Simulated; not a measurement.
Geometry relaxation, with input and output: AlPt (part 1 of 2)

- system: AlPt (2 atoms in the cell)
- method: DFT, r2SCAN, PAW with the program's default frozen-core files, scalar-relativistic, no spin polarisation

The structure derives from a Materials Project entry. It belongs to a series of runs on one base structure; here: cell and atoms relaxed, PAW files. Figures and captions count atoms from 1; the log counts them from 0 in places.

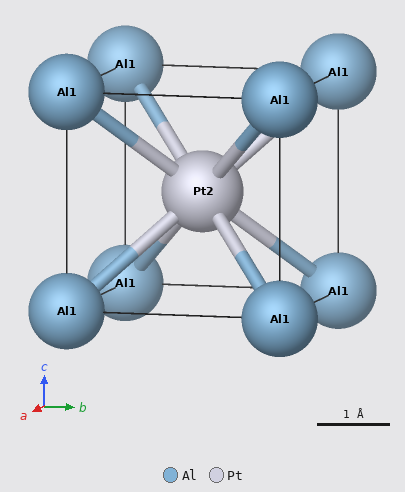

The input geometry (ball-and-stick view of the cell of the calculation, seen slightly off an axis; atoms are numbered from 1 in the order of the input).

## Results in brief

| quantity | value |
| --- | --- |
| outcome | converged |
| space group (tolerance 0.01 Å) | Pm-3m (221) |
| electrons treated | 21 |
| free energy | −13079.1733 eV |
| Fermi energy | 17.353 eV |
| pressure | 0.00 GPa |
| final volume | 28.83 Å³ |
| largest force (length of the vector) at the end | under 0.001 eV/Å |
| final cell | a = 3.066 Å, b = 3.066 Å, c = 3.066 Å, α = 90.00°, β = 90.00°, γ = 90.00° |
| hardware | 1 thread of AMD EPYC (Zen 5), 64 GiB of memory available, shared host |
| wall time | 7.6 s |
| peak memory | 0.46 GiB |

Spin–orbit coupling is left out, which matters for Pt.

## Input file
```yaml
crystal:
  lattice:
    - [3.091546, 0.0, 0.0]
    - [0.0, 3.091546, 0.0]
    - [0.0, 0.0, 3.091546]
  atoms:
    - { symbol: Al, position: [0.0, 0.0, 0.0] }
    - { symbol: Pt, position: [0.5, 0.5, 0.5] }
kpoints:
  mp_grid: { grid: [13, 13, 13] }
scf:
  occupations: { method: fermi_dirac, width: 0.05 }
hamiltonian:
  xc: r2scan
  pseudopotentials: { kind: paw }
output:
  forces: true
  stress: true
  write_density: true
  write_potential: true
  elf: true
  volumetric_format: npy
relax:
  f_tol: 0.005
  max_steps: 50
  cell: {}
```

Command:
```bash
dft run input.yaml --threads 1 --pin off --max-ram 2048MiB --backend cpu --events-out ev --progress --plain --runs-dir out
```

## The program's output
```
Engine: dft, x86_64-unknown-linux-gnu
Pseudopotentials: kind: paw
Pseudopotential: Al, paw, valence charge 3, recommended cutoff 500 eV (meta_gga), Al.paw
Pseudopotential: Pt, paw, valence charge 18, recommended cutoff 500 eV (meta_gga), Pt.paw
Functional definition: r2SCAN
  parameter k0 = 0.174
  parameter k1 = 0.065
  parameter a1 = 4.9479
  exchange = r2scan_x(k0 = k0, k1 = k1, a1 = a1)
  correlation = r2scan_c
Crystal: 2 atoms, lattice volume = 29.548 Å³
Basis set: ecut = 500 eV, 739 PW (Γ), exchange–correlation on 96×96×96 points (64 copies of the dense FFT grid, shifted against one another)
Bands: 15, of which v1, the nominal top of the filled ones, is band 11 counted from 1 (10 counted from 0)
Symmetry: 48 space group operations
Space group: Pm-3m (ITA 221), of the structure as read, at distance tolerance 3.1e-5 Å
k-points: 84 of 2197
Non-local potential: Al, projectors of the file, l = 0: 2, l = 1: 2, l = 2: 1
Non-local potential: Pt, projectors of the file, l = 0: 3, l = 1: 2, l = 2: 2, l = 3: 1
PAW form: soft (Blöchl's): semilocal exchange-correlation on the pseudo side does not see the compensation charge
PAW frozen core: Al, regenerated for the run's functional (the file was generated under x = pbe(κ = 0.804, μ = 0.2195149727645171), c = pbe(β = 0.06672455060314922))
PAW frozen core: Pt, regenerated for the run's functional (the file was generated under x = pbe(κ = 0.804, μ = 0.2195149727645171), c = pbe(β = 0.06672455060314922))
PAW one-centre angular grid: Al, 302 points (default); XC on 160 Gauss nodes
PAW one-centre angular grid: Pt, 590 points (default); XC on 160 Gauss nodes
Initial density: superposition of atomic densities (neutral atoms: chi_scale 0, normalization atom), corrected by the library's trained network
Initial wavefunctions: pseudopotential atomic-orbital guess
Functional: x = r2scan, c = r2scan; τ floored in thin density (d = 2e-4 eV/Å³)
SCF iter   1: F=—  HF=-13079.162481 eV  |F-HF|=—  |Δ(HF+E_count)|=         —  Δρ=1.33e-2  dr2=7.82e-2  dr2_τ=2.13e-2  ethr=1.77e-3  ⟨swp⟩=5.7  Hψ=6396  notcnv=0
preconditioner: auto → none  [metal: Δε(μ)=0.031 eV  Ē_g=10.999 eV  σ=0.050 eV  W_gap=0.15  n_scr=6 (ndim 8)  ℏωp=24.6 eV  f_vac=0.000  D(μ)=0.60/eV (n_scr^D=0)  sad-step TF]
SCF iter   2: F=—  HF=-13079.164872 eV  |F-HF|=—  |Δ(HF+E_count)|=   2.39e-3  Δρ=4.74e-3  dr2=1.03e-2  dr2_τ=1.81e-3  ethr=3.73e-4  ⟨swp⟩=2.0  Hψ=2283  notcnv=0  defer=24
SCF iter   3: F=—  HF=-13079.162380 eV  |F-HF|=—  |Δ(HF+E_count)|=   2.49e-3  Δρ=1.32e-3  dr2=4.02e-4  dr2_τ=3.98e-5  ethr=4.91e-5  ⟨swp⟩=2.1  Hψ=2044  notcnv=0  defer=24
SCF iter   4: F=—  HF=-13079.162415 eV  |F-HF|=—  |Δ(HF+E_count)|=   3.56e-5  Δρ=3.42e-4  dr2=2.74e-5  dr2_τ=2.08e-6  ethr=1.92e-6  ⟨swp⟩=2.1  Hψ=2028  notcnv=0  defer=24
SCF iter   5: F=—  HF=-13079.162420 eV  |F-HF|=—  |Δ(HF+E_count)|=   5.03e-6  Δρ=3.22e-5  dr2=2.60e-7  dr2_τ=5.21e-8  ethr=1.30e-7  ⟨swp⟩=2.6  Hψ=1910  notcnv=0  defer=24
SCF iter   6: F=-13079.162420 eV  HF=-13079.162420 eV  |F-HF|=1.26e-10  |Δ(HF+E_count)|=   4.04e-9  Δρ=2.86e-6  dr2=1.70e-9  dr2_τ=1.57e-10  ethr=4.76e-10  ⟨swp⟩=7.5  Hψ=6614  notcnv=0
SCF 1 converged in 6 iterations: F = -13079.162420 eV  dr2 = 1.70e-9
  greatest PAW one-centre occupation: 1.000 electrons in one spin orbital (limit 2), on the Pt atom at site 1 (counted from 0), in its partial waves of l = 0
relax step   1: F+E_penalty+E_count = -13079.16242041 eV  Δ(F+E_penalty+E_count) = +0.000e0 eV  max|allowed force component| = 5.064e-29 eV/Å  Δτ_max = 0.0000 Å  P = -4.747 GPa  Ω = 29.548 Å³  (6 SCF iters, dr2 threshold 1.00e-7 eV, accepted)
Crystal: 2 atoms, lattice volume = 28.288 Å³
Initial density: handed on by an earlier stage of this run
Initial wavefunctions: those handed on with the density
iter 1 solved again at ethr=3.17e-5 eV; its pass at ethr=3.10e-3 eV (dr2=6.65e-3 eV) is discarded
SCF iter   1: F=—  HF=-13079.117795 eV  |F-HF|=—  |Δ(HF+E_count)|=         —  Δρ=4.23e-3  dr2=6.75e-3  dr2_τ=6.56e-2  ethr=3.17e-5  ⟨swp⟩=1.0  Hψ=7850  notcnv=0
preconditioner: auto → none  [metal: Δε(μ)=0.033 eV  Ē_g=11.278 eV  σ=0.050 eV  W_gap=0.16  n_scr=6 (ndim 8)  ℏωp=25.2 eV  f_vac=0.000  D(μ)=0.62/eV (n_scr^D=0)]
SCF iter   2: F=—  HF=-13079.167735 eV  |F-HF|=—  |Δ(HF+E_count)|=   4.99e-2  Δρ=3.29e-3  dr2=3.02e-3  dr2_τ=8.39e-4  ethr=3.17e-5  ⟨swp⟩=2.0  Hψ=2437  notcnv=0
SCF iter   3: F=—  HF=-13079.166987 eV  |F-HF|=—  |Δ(HF+E_count)|=   7.48e-4  Δρ=9.67e-4  dr2=1.20e-4  dr2_τ=1.45e-5  ethr=1.44e-5  ⟨swp⟩=2.2  Hψ=1727  notcnv=0
SCF iter   4: F=—  HF=-13079.166977 eV  |F-HF|=—  |Δ(HF+E_count)|=   1.07e-5  Δρ=2.36e-4  dr2=1.11e-5  dr2_τ=1.29e-6  ethr=5.70e-7  ⟨swp⟩=2.4  Hψ=2207  notcnv=0
SCF iter   5: F=—  HF=-13079.166976 eV  |F-HF|=—  |Δ(HF+E_count)|=   9.11e-7  Δρ=8.77e-5  dr2=1.74e-6  dr2_τ=9.20e-8  ethr=5.28e-8  ⟨swp⟩=2.0  Hψ=2138  notcnv=0
SCF iter   6: F=-13079.166976 eV  HF=-13079.166976 eV  |F-HF|=4.26e-10  |Δ(HF+E_count)|=   7.73e-8  Δρ=6.76e-6  dr2=1.04e-8  dr2_τ=9.88e-10  ethr=9.52e-10  ⟨swp⟩=5.7  Hψ=7387  notcnv=0
SCF 2 converged in 6 iterations: F = -13079.166976 eV  dr2 = 1.04e-8
relax step   2: F+E_penalty+E_count = -13079.16697561 eV  Δ(F+E_penalty+E_count) = -4.555e-3 eV  max|allowed force component| = 1.044e-30 eV/Å  Δτ_max = 0.0000 Å  P = +4.054 GPa  Ω = 28.288 Å³  energy of the carried Pulay correction = +4.110e-4 eV  (6 SCF iters, dr2 threshold 2.00e-7 eV, accepted)
Crystal: 2 atoms, lattice volume = 28.855 Å³
iter 1 solved again at ethr=7.10e-6 eV; its pass at ethr=3.10e-3 eV (dr2=1.49e-3 eV) is discarded
SCF iter   1: F=—  HF=-13079.161054 eV  |F-HF|=—  |Δ(HF+E_count)|=         —  Δρ=2.08e-3  dr2=1.66e-3  dr2_τ=1.39e-2  ethr=7.10e-6  ⟨swp⟩=1.5  Hψ=7788  notcnv=0
preconditioner: auto → none  [metal: Δε(μ)=0.018 eV  Ē_g=11.080 eV  σ=0.050 eV  W_gap=0.09  n_scr=6 (ndim 8)  ℏωp=24.9 eV  f_vac=0.000  D(μ)=0.62/eV (n_scr^D=0)]
SCF iter   2: F=—  HF=-13079.173751 eV  |F-HF|=—  |Δ(HF+E_count)|=   1.27e-2  Δρ=1.80e-3  dr2=9.43e-4  dr2_τ=2.40e-4  ethr=7.10e-6  ⟨swp⟩=2.0  Hψ=2192  notcnv=0
SCF iter   3: F=—  HF=-13079.173520 eV  |F-HF|=—  |Δ(HF+E_count)|=   2.30e-4  Δρ=5.21e-4  dr2=3.52e-5  dr2_τ=4.07e-6  ethr=4.49e-6  ⟨swp⟩=2.3  Hψ=1717  notcnv=0
SCF iter   4: F=—  HF=-13079.173517 eV  |F-HF|=—  |Δ(HF+E_count)|=   2.63e-6  Δρ=2.57e-4  dr2=1.33e-5  dr2_τ=9.19e-7  ethr=1.68e-7  ⟨swp⟩=2.0  Hψ=2138  notcnv=0
SCF iter   5: F=—  HF=-13079.173514 eV  |F-HF|=—  |Δ(HF+E_count)|=   3.14e-6  Δρ=8.44e-5  dr2=1.57e-6  dr2_τ=6.11e-8  ethr=6.34e-8  ⟨swp⟩=2.0  Hψ=2126  notcnv=0
SCF iter   6: F=-13079.173514 eV  HF=-13079.173514 eV  |F-HF|=4.83e-9  |Δ(HF+E_count)|=   3.01e-7  Δρ=1.05e-5  dr2=2.22e-8  dr2_τ=7.49e-10  ethr=9.52e-10  ⟨swp⟩=5.7  Hψ=7313  notcnv=0
SCF 3 converged in 6 iterations: F = -13079.173514 eV  dr2 = 2.22e-8
relax step   3: F+E_penalty+E_count = -13079.17351402 eV  Δ(F+E_penalty+E_count) = -6.538e-3 eV  max|allowed force component| = 1.052e-29 eV/Å  Δτ_max = 0.0000 Å  P = -0.174 GPa  Ω = 28.855 Å³  energy of the carried Pulay correction = +2.239e-4 eV  (6 SCF iters, dr2 threshold 2.00e-7 eV, accepted)
Crystal: 2 atoms, lattice volume = 28.830 Å³
iter 1 solved again at ethr=1.23e-8 eV; its pass at ethr=3.10e-3 eV (dr2=2.58e-6 eV) is discarded
SCF iter   1: F=—  HF=-13079.173513 eV  |F-HF|=—  |Δ(HF+E_count)|=         —  Δρ=8.27e-5  dr2=2.78e-6  dr2_τ=2.55e-5  ethr=1.23e-8  ⟨swp⟩=2.0  Hψ=7564  notcnv=0
preconditioner: auto → none  [metal: Δε(μ)=0.024 eV  Ē_g=11.095 eV  σ=0.050 eV  W_gap=0.12  n_scr=6 (ndim 8)  ℏωp=24.9 eV  f_vac=0.000  D(μ)=0.62/eV (n_scr^D=0)]
SCF iter   2: F=—  HF=-13079.173536 eV  |F-HF|=—  |Δ(HF+E_count)|=   2.24e-5  Δρ=7.30e-5  dr2=1.48e-6  dr2_τ=3.82e-7  ethr=1.23e-8  ⟨swp⟩=2.0  Hψ=2059  notcnv=0
SCF iter   3: F=-13079.173535 eV  HF=-13079.173535 eV  |F-HF|=1.49e-8  |Δ(HF+E_count)|=   3.65e-7  Δρ=2.22e-5  dr2=7.05e-8  dr2_τ=8.11e-9  ethr=3.62e-10  ⟨swp⟩=5.9  Hψ=7219  notcnv=0
SCF 4 converged in 3 iterations: F = -13079.173535 eV  dr2 = 7.05e-8
relax step   4: F+E_penalty+E_count = -13079.17353541 eV  Δ(F+E_penalty+E_count) = -2.139e-5 eV  max|allowed force component| = 2.942e-29 eV/Å  Δτ_max = 0.0000 Å  P = -0.001 GPa  Ω = 28.830 Å³  energy of the carried Pulay correction = +2.319e-4 eV  (3 SCF iters, dr2 threshold 7.59e-8 eV, accepted)
Initial wavefunctions: pseudopotential atomic-orbital guess (no wavefunctions were taken with the density)
iter 1 solved again at ethr=5.69e-9 eV; its pass at ethr=3.10e-3 eV (dr2=1.20e-6 eV) is discarded
SCF iter   1: F=—  HF=-13079.173307 eV  |F-HF|=—  |Δ(HF+E_count)|=         —  Δρ=5.89e-5  dr2=2.13e-7  dr2_τ=1.33e-6  ethr=5.69e-9  ⟨swp⟩=3.8  Hψ=10382  notcnv=0
preconditioner: auto → none  [metal: Δε(μ)=0.024 eV  Ē_g=11.094 eV  σ=0.050 eV  W_gap=0.12  n_scr=6 (ndim 8)  ℏωp=24.9 eV  f_vac=0.000  D(μ)=0.62/eV (n_scr^D=0)]
SCF iter   2: F=—  HF=-13079.173307 eV  |F-HF|=—  |Δ(HF+E_count)|=   5.70e-8  Δρ=2.64e-5  dr2=4.21e-8  dr2_τ=2.26e-8  ethr=1.02e-9  ⟨swp⟩=2.9  Hψ=2138  notcnv=0
SCF iter   3: F=—  HF=-13079.173307 eV  |F-HF|=—  |Δ(HF+E_count)|=   4.28e-8  Δρ=9.23e-6  dr2=3.08e-8  dr2_τ=5.76e-9  ethr=2.00e-10  ⟨swp⟩=2.0  Hψ=1792  notcnv=0
SCF iter   4: F=—  HF=-13079.173307 eV  |F-HF|=—  |Δ(HF+E_count)|=   7.08e-9  Δρ=2.34e-6  dr2=2.22e-10  dr2_τ=3.80e-10  ethr=1.47e-10  ⟨swp⟩=2.3  Hψ=1738  notcnv=0
SCF iter   5: F=—  HF=-13079.173307 eV  |F-HF|=—  |Δ(HF+E_count)|=  8.42e-10  Δρ=3.95e-7  dr2=3.08e-11  dr2_τ=1.72e-11  ethr=1.06e-12  ⟨swp⟩=2.4  Hψ=2084  notcnv=0
SCF iter   6: F=-13079.173307 eV  HF=-13079.173307 eV  |F-HF|=1.09e-11  |Δ(HF+E_count)|=  1.82e-12  Δρ=1.22e-7  dr2=2.67e-12  dr2_τ=7.55e-13  ethr=1.00e-12  ⟨swp⟩=5.0  Hψ=4728  notcnv=0
SCF 5 converged in 6 iterations: F = -13079.173307 eV  dr2 = 2.67e-12
relax step   5: F+E_penalty+E_count = -13079.17330722 eV  Δ(F+E_penalty+E_count) = +2.282e-4 eV  max|allowed force component| = 2.925e-29 eV/Å  Δτ_max = 0.0000 Å  P = -0.004 GPa  Ω = 28.830 Å³  stress off target by 4.17e-3 GPa  SCF on the basis re-selected at this cell (its energy is not comparable with the rows above)  (6 SCF iters)
```

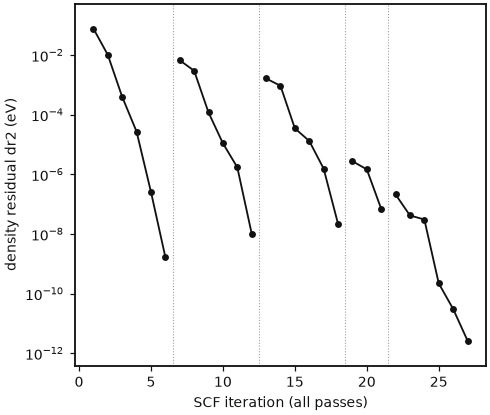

Convergence of the self-consistent field: density residual dr2 against the SCF iteration. The dotted lines part the SCF passes of the relaxation: geometry steps, rejected trials and re-solves on a re-selected basis. The 5 passes take 3 to 6 iterations each, 27 in all.

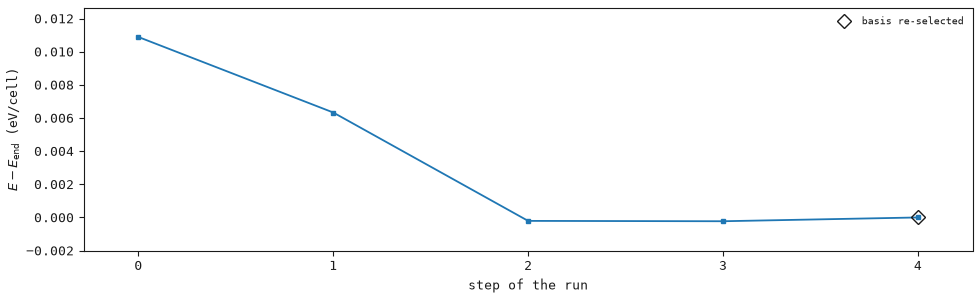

Progress of the relaxation, step by step (the first geometry is step 0 here and step 1 in the log).
